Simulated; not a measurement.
# Run report: GaP, single-point calculation

GaP (F-43m, 2 atoms in the cell), computed with DFT, PBE, plane waves, PAW, Ueff = 40 eV on Ga p, no spin polarisation.

The structure derives from an entry of the Crystallography Open Database. Some settings of this run were made unusual or wrong on purpose. Figures and captions count atoms from 1; the log counts them from 0 in places.

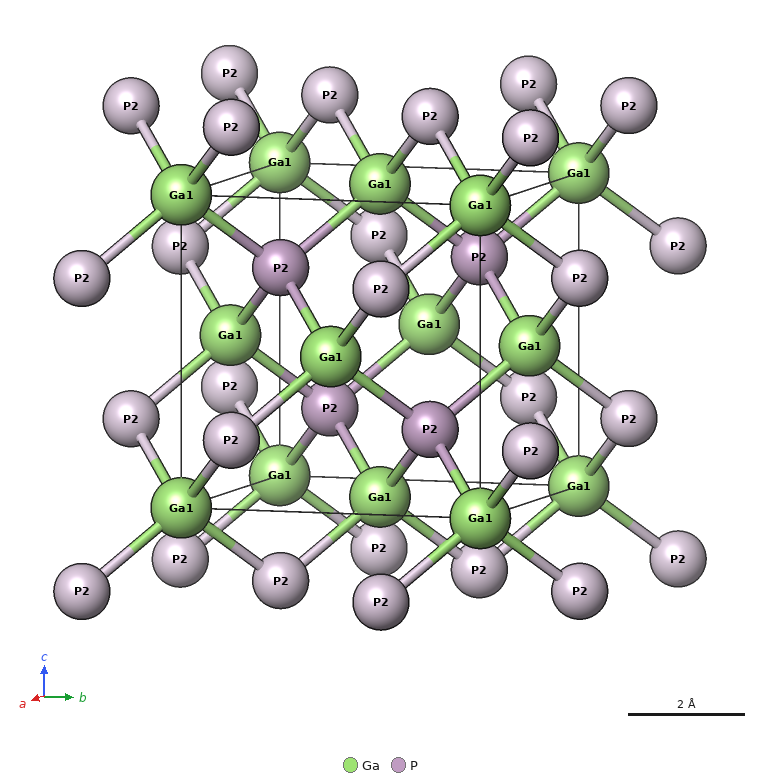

Fig. 1: The input geometry (ball-and-stick view of the cell 4 times as large as that of the calculation, set on its symmetry axes, seen slightly off an axis; neighbours outside the cell are drawn fainter; atoms are numbered from 1 in the order of the input). Near neighbours in the crystal (not all of them lie inside the picture): Ga has 4 P at 2.37 Å; P has 4 Ga at 2.37 Å.

**What the run reported**

| quantity | value |
| --- | --- |
| outcome | converged |
| space group (tolerance 0.01 Å) | F-43m (216) |
| electrons treated | 18 |
| free energy | −4523.6600 eV |
| Fermi energy | 8.930 eV |
| gap on the k-point mesh | 0.35 eV |
| pressure | 46.09 GPa |
| largest force (length of the vector) | under 0.001 eV/Å |
| hardware | 1 thread of Intel Xeon @ 2.50GHz (Skylake/Cascade Lake), 64 GiB of memory available, shared host |
| wall time | 3.5 s |
| peak memory | 0.35 GiB |

**Diagnosis**

This input holds a deliberate fault: an enormous or negative U (`hamiltonian.hubbard`). Such a U drives the occupations to unphysical values. The program still converged, but the numbers can't be taken as results for the intended system.

**Input**
```yaml
crystal:
  lattice:
    - [0.0, 2.7345596234, 2.7345596234]
    - [2.7345596234, 0.0, 2.7345596234]
    - [2.7345596234, 2.7345596234, 0.0]
  atoms:
    - { symbol: Ga, position: [0.0, 0.0, 0.0] }
    - { symbol: P, position: [0.75, 0.75, 0.75] }
basis:
  ecutwfc: 420
kpoints:
  mp_grid: { grid: [8, 8, 8] }
hamiltonian:
  xc: pbe
  hubbard: { sites: [{ species: Ga, l: p, u_eff: 40.0 }] }
scf:
  occupations: { method: fixed }
  max_iter: 60
output:
  forces: true
  eigenvalues: true
  stress: true
```

Command:
```bash
dft run input.yaml --threads 1 --pin off --max-ram 3072MiB --backend cpu --events-out ev --progress --plain --runs-dir out
```

**Output**
```
Ga: projections on atomic orbitals take those of the free atom [Ar] 3d10 4s2 4p1, of charge +0.00 (hamiltonian.pseudopotentials.projection_atoms); the dataset's partial waves leave at most 1.1e-6 of an orbital's norm unspanned inside its sphere
P: projections on atomic orbitals take those of the free atom [Ne] 3s2 3p3, of charge +0.00 (hamiltonian.pseudopotentials.projection_atoms); the dataset's partial waves leave at most 1.0e-7 of an orbital's norm unspanned inside its sphere
Engine: dft, x86_64-unknown-linux-gnu
Pseudopotentials: kind: paw
Pseudopotential: Ga, paw, valence charge 13, recommended cutoff 420 eV (normal), Ga.paw
Pseudopotential: P, paw, valence charge 5, recommended cutoff 420 eV (normal), P.paw
Functional definition: PBE
  parameter kappa = 0.804
  parameter beta = 0.06672455060314922
  exchange = pbe_x(kappa = kappa, mu = beta*pi^2/3)
  correlation = pbe_c(beta = beta)
Crystal: 2 atoms, lattice volume = 40.897 Å³
Basis set: ecut = 420 eV, 821 PW (Γ), exchange–correlation on 54×54×54 points (8 copies of the dense FFT grid, shifted against one another)
Bands: 13, of which v1, the nominal top of the filled ones, is band 9 counted from 1 (8 counted from 0)
Symmetry: 24 space group operations
Space group: F-43m (ITA 216), of the structure as read, at distance tolerance 3.4e-5 Å
k-points: 29 of 512 (time reversal used)
Non-local potential: Ga, projectors of the file, l = 0: 2, l = 1: 2, l = 2: 3, l = 3: 1
Non-local potential: P, projectors of the file, l = 0: 2, l = 1: 2, l = 2: 2
PAW form: soft (Blöchl's): semilocal exchange-correlation on the pseudo side does not see the compensation charge
PAW one-centre angular grid: Ga, 590 points (default); XC on 64 Gauss nodes
PAW one-centre angular grid: P, 110 points (default); XC on 64 Gauss nodes
Initial density: superposition of atomic densities (chi_scale 0.1, normalization cell, long waves kept (reshape's long-wave potential 0.00 eV rms))
Initial wavefunctions: pseudopotential atomic-orbital guess
Functional: x = pbe(κ = 0.804, μ = 0.2195149727645171), c = pbe(β = 0.06672455060314922)
SCF iter   1: F=—  HF=-4524.759294 eV  |F-HF|=—  |Δ(HF+E_count)|=         —  Δρ=8.90e-2  dr2=5.57e0  ethr=3.10e-3  ⟨swp⟩=4.8  Hψ=1998  notcnv=0  defer=51
preconditioner: auto → none  [insulator: Δε(μ)=1.557 eV  Ē_g=17.737 eV  n_scr=14 (ndim 8)  ℏωp=24.6 eV  f_vac=0.000  ε∞_Penn≈2.9]
SCF iter   2: F=—  HF=-4523.332579 eV  |F-HF|=—  |Δ(HF+E_count)|=    1.43e0  Δρ=2.31e-2  dr2=2.29e-1  ethr=3.10e-3  ⟨swp⟩=4.0  Hψ=1049  notcnv=0  defer=49
SCF iter   3: F=—  HF=-4523.592698 eV  |F-HF|=—  |Δ(HF+E_count)|=   2.60e-1  Δρ=6.32e-3  dr2=1.60e-2  ethr=1.27e-3  ⟨swp⟩=3.3  Hψ=787  notcnv=0  defer=54
SCF iter   4: F=—  HF=-4523.658098 eV  |F-HF|=—  |Δ(HF+E_count)|=   6.54e-2  Δρ=4.67e-3  dr2=5.20e-3  ethr=8.87e-5  ⟨swp⟩=3.8  Hψ=957  notcnv=0  defer=57
SCF iter   5: F=—  HF=-4523.659912 eV  |F-HF|=—  |Δ(HF+E_count)|=   1.81e-3  Δρ=8.37e-4  dr2=1.86e-4  ethr=2.89e-5  ⟨swp⟩=3.9  Hψ=1005  notcnv=0  defer=57
SCF iter   6: F=—  HF=-4523.659989 eV  |F-HF|=—  |Δ(HF+E_count)|=   7.72e-5  Δρ=4.48e-5  dr2=1.35e-6  ethr=1.03e-6  ⟨swp⟩=2.4  Hψ=615  notcnv=0  defer=57
SCF iter   7: F=—  HF=-4523.659996 eV  |F-HF|=—  |Δ(HF+E_count)|=   7.06e-6  Δρ=1.32e-5  dr2=5.76e-8  ethr=5.56e-10  ⟨swp⟩=12.4  Hψ=3280  notcnv=0
SCF iter   8: F=-4523.659996 eV  HF=-4523.659996 eV  |F-HF|=2.82e-11  |Δ(HF+E_count)|=   5.24e-8  Δρ=2.36e-6  dr2=1.69e-9  ethr=3.20e-10  ⟨swp⟩=4.6  Hψ=2084  notcnv=0
SCF 1 converged in 8 iterations: F = -4523.659996 eV  dr2 = 1.69e-9
  greatest PAW one-centre occupation: 0.996 electrons in one spin orbital (limit 2), on the Ga atom at site 0 (counted from 0), in its partial waves of l = 2
```

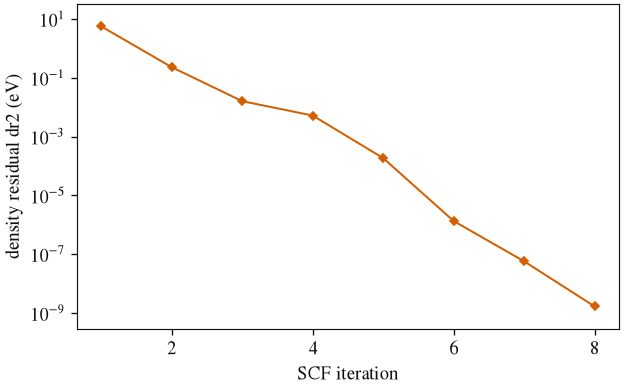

Fig. 2: Convergence of the self-consistent field: density residual dr2 against the SCF iteration. The residual falls at every step.

```
SCF converged after 8 iterations
Free energy (F): -4523.659996 eV
Harris-Foulkes:  -4523.659996 eV  (|F-HF|=2.82e-11)
Internal energy: -4523.659996 eV  (E = F + TS)
E sigma→0 (E₀):  -4523.659996 eV
Fermi energy:    8.929918 eV
--- Per-component energies (eV) ---
  E_band       = -47.048317
  E_kinetic    = 202.644948
  E_local      = -2215.011149  (includes V_loc(G=0)·N_el)
  E_nonlocal   = 467.016745
  E_hartree    = 1018.036323
  E_xc         = -134.308163
  E_vxc        = -122.957459  (∫ρ·V_xc dr)
  E_hubbard    = 6.254893  (on-site DFT+U / exact-exchange correction)
  E_vhub       = 5.889658  (the Hubbard potential's part of the band-sum identity)
  E_paw        = -2560.117357  (= ΣΔE_a)
  E_vpaw       = -420.702997  (= ΣTr[D̂ρ^β])
  E_aug_tail   = -0.000103  (compensation charges beyond the density's cutoff)
  E_ewald      = -1308.176133
  E_smearing   = -0.000000  (= −TS)
  E_closure    = -0.000000  (closes the sum)
  Σ components = -4523.659996   (vs F -4523.659996, Δ=0.00e0)
--- Forces (eV/Å), atoms counted from 1 ---
  atom   1  Ga    -0.00000000     0.00000000    -0.00000000
  atom   2  P      0.00000000    -0.00000000    -0.00000000
  max |Σ_I F_I| component: 8.14e-16 eV/Å
--- Stress (GPa, compression-positive) ---
       46.089581       0.000000      -0.000000
       -0.000000      46.089581       0.000000
       -0.000000       0.000000      46.089581
  P = ⅓ Tr σ = 46.0896 GPa (460.896 kbar)
--- Band table (eV; the first three rows and the last of 29) ---
  k-point 0: bands = ["-8.7204", "-8.7204", "-8.7204", "-8.6530", "-8.6530", "-4.4956", "8.9299", "8.9299", "8.9299", "9.6582", "15.6972", "17.3723", "17.3723"]
  k-point 1: bands = ["-8.7222", "-8.7169", "-8.7169", "-8.6530", "-8.6530", "-3.1929", "7.2442", "8.9215", "8.9215", "10.8806", "16.3661", "16.6291", "16.6291"]
  k-point 2: bands = ["-8.7280", "-8.7096", "-8.7096", "-8.6515", "-8.6515", "-1.9636", "5.5109", "8.8540", "8.8540", "11.5799", "16.2947", "16.2947", "16.8827"]
  k-point 28: bands = ["-8.7315", "-8.6898", "-8.6741", "-8.6602", "-8.6452", "0.4933", "2.4665", "7.5981", "8.3050", "12.8249", "14.3525", "18.4522", "19.8372"]
Occupation matrices written to [file]
```
